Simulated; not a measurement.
N

```cif
data_structure
_symmetry_space_group_name_H-M 'P 1'
_symmetry_Int_Tables_number 1
_cell_length_a 2.5641
_cell_length_b 2.5641
_cell_length_c 2.4415
_cell_angle_alpha 90.000
_cell_angle_beta 90.000
_cell_angle_gamma 120.000
_cell_volume 13.90
loop_
_atom_site_label
_atom_site_type_symbol
_atom_site_fract_x
_atom_site_fract_y
_atom_site_fract_z
_atom_site_occupancy
N1 N 0.66667 0.33333 0.25000 1
N2 N 0.33333 0.66667 0.75000 1
```

Space group P6₃/mmc; a structure from a database of computed crystals, not necessarily the ambient phase.

The calculation used DFT, r2SCAN, PAW with the program's default frozen-core files, scalar-relativistic; relaxation of cell and atoms.

Core electrons are frozen (PAW), and the valence fields are smoothed inside the atomic spheres.

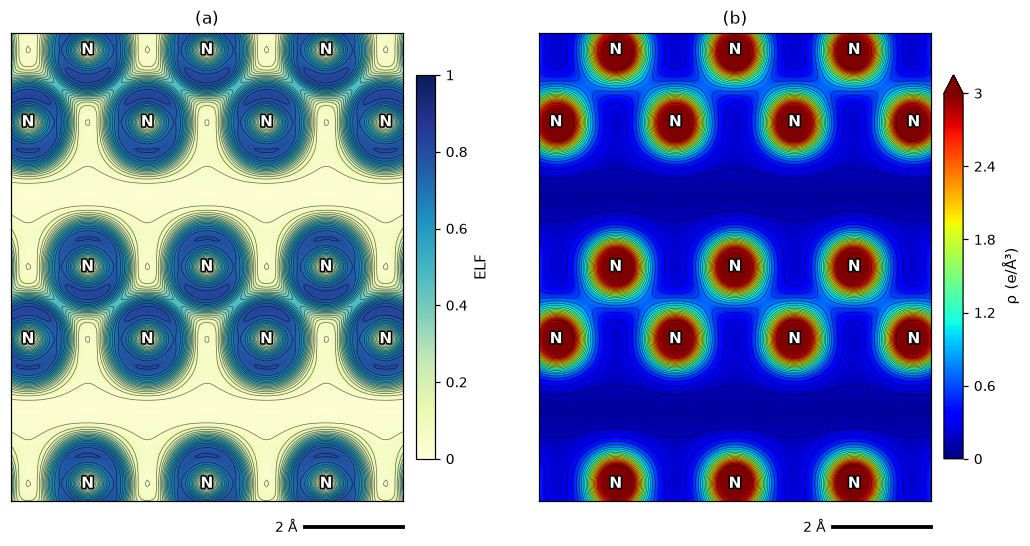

Figure 1. (a) electron localisation function; (b) valence electron density on the (110) plane of the conventional cell.

Describe what can be read from this map.

Atoms in the plane: N.
N–N (1.92 Å): the density is about 0.68 e/Å³ at the midpoint; the ELF peaks at about 0.80 in the valence shell of N, 0.6 Å from its nucleus, and drops to about 0.45 between the two atoms.
Between the atoms the lowest density in this plane is 0.08 e/Å³.

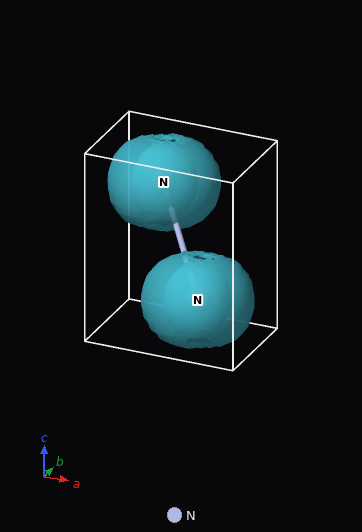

Figure 2. Isosurface of the ELF at 0.75 (cyan), seen slightly off an axis. Only the valence region is drawn (cores and ρ < 0.01 e/Å³ removed). Sticks mark near contacts.

Where are the electrons localised?

At this value the surface marks out two regions wrapped around N (the valence shell of each), counted in one cell of 2 atoms. Regions shared between cells count once.

Does the calculation make it a metal, or give it a gap?

It is gapless in this calculation (a metal or semimetal).

The r2SCAN relaxation behind this (2 atoms in its input) needed 37 s of wall time on one thread of Arm Neoverse V2, with a peak memory of 0.41 GiB. Command: `dft run input.yaml --threads 1 --pin off --max-ram 2560MiB --backend cpu --events-out ev --progress --plain --runs-dir out`. The host was shared with other jobs. The program was a development build.
